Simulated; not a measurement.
Consider LaGe3Ir.

Input

```
crystal:
  lattice:
    - [-2.2241492378, 2.2241492378, 5.0505864662]
    - [2.2241492378, -2.2241492378, 5.0505864662]
    - [2.2241492378, 2.2241492378, -5.0505864662]
  atoms:
    - { symbol: La, position: [0.578470298, 0.578470298, 0.0] }
    - { symbol: Ge, position: [0.342490628, 0.842490628, 0.5] }
    - { symbol: Ge, position: [0.842490628, 0.342490628, 0.5] }
    - { symbol: Ge, position: [0.0006622493, 0.0006622493, 0.0] }
    - { symbol: Ir, position: [0.2389236865, 0.2389236865, 0.0] }
kpoints:
  mp_grid: { grid: [8, 8, 8] }
  band_path:
    path:
      - [[0.0, 0.0, 0.0], [4.678524839081e-18, -4.678524839081e-18, 0.5], [0.25, 0.25, 0.25], [2.25423649004e-17, 0.5, -2.25423649004e-17], [0.0, 0.0, 0.0], [0.5, 0.5, -0.5], [0.2984824140803, 0.7015175859197, -0.2984824140803]]
      - [[-0.2984824140803, 0.2984824140803, 0.2984824140803], [0.0, 0.0, 0.0]]
      - [[4.678524839081e-18, -4.678524839081e-18, 0.5], [-0.09696482816052, 0.09696482816052, 0.5]]
      - [[0.5, 0.5, -0.09696482816052], [0.5, 0.5, -0.5]]
    npoints: 10
hamiltonian:
  xc: pbe
scf:
  occupations: { method: fermi_dirac, width: 0.02 }
  n_extra_bands: 5
output:
  forces: true
  stress: true
  eigenvalues: true
  write_density: true
  write_potential: true
  elf: true
  volumetric_format: npy
```

Command:

```sh
dft run input.yaml --threads 4 --pin off --max-ram 9216MiB --backend cpu --events-out ev --progress --plain --runs-dir out
```

Below, planes, directions and counts refer to the conventional cell (a = 4.45 Å, b = 4.45 Å, c = 10.10 Å, α = 90.00°, β = 90.00°, γ = 90.00°).

Space group I4mm; a structure from a database of computed crystals, not necessarily the ambient phase; started from the database structure prototype, which need not be the ambient phase; computed pressure about 2 GPa in this cell; computed without spin polarisation.

The calculation used DFT, PBE, plane waves, PAW.

> What can the converged valence pseudo-density and electron localisation function tell about the bonding?

Ge–Ir (2.41 Å): ρ at the midpoint is about 0.62 e/Å³; the ELF is about 0.40 at the midpoint.
Ge–Ge (2.74 Å): ρ at the midpoint is about 0.3 e/Å³; the ELF reaches about 0.55 near the midpoint.
La–Ge (3.26 Å): the density is about 0.15 e/Å³ at the midpoint; the ELF is about 0.15 at the midpoint (no localised pair shows between them).
La–Ir (3.43 Å): ρ at the midpoint is about 0.17 e/Å³; the ELF is about 0.30 at the midpoint (no localised pair shows between them).

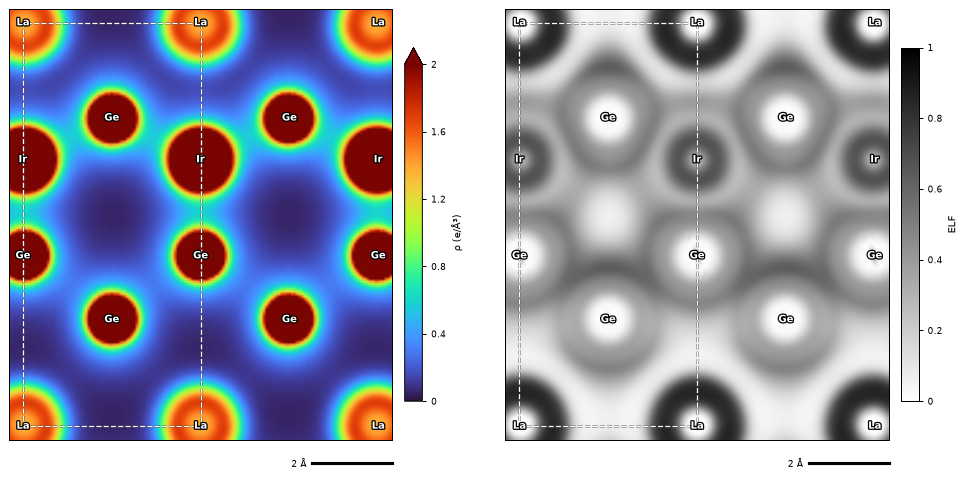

Computed valence pseudo-density and electron localisation function on the (010) plane of the conventional cell, in this order. 

Cost: the PBE band structure behind this (5 atoms in its input) took 30 s (wall time) on 4 threads of Intel Xeon at 2.5 GHz (Skylake/Cascade Lake), with a peak memory of 0.67 GiB. The host was shared, so the time is rough. The program was a development build.
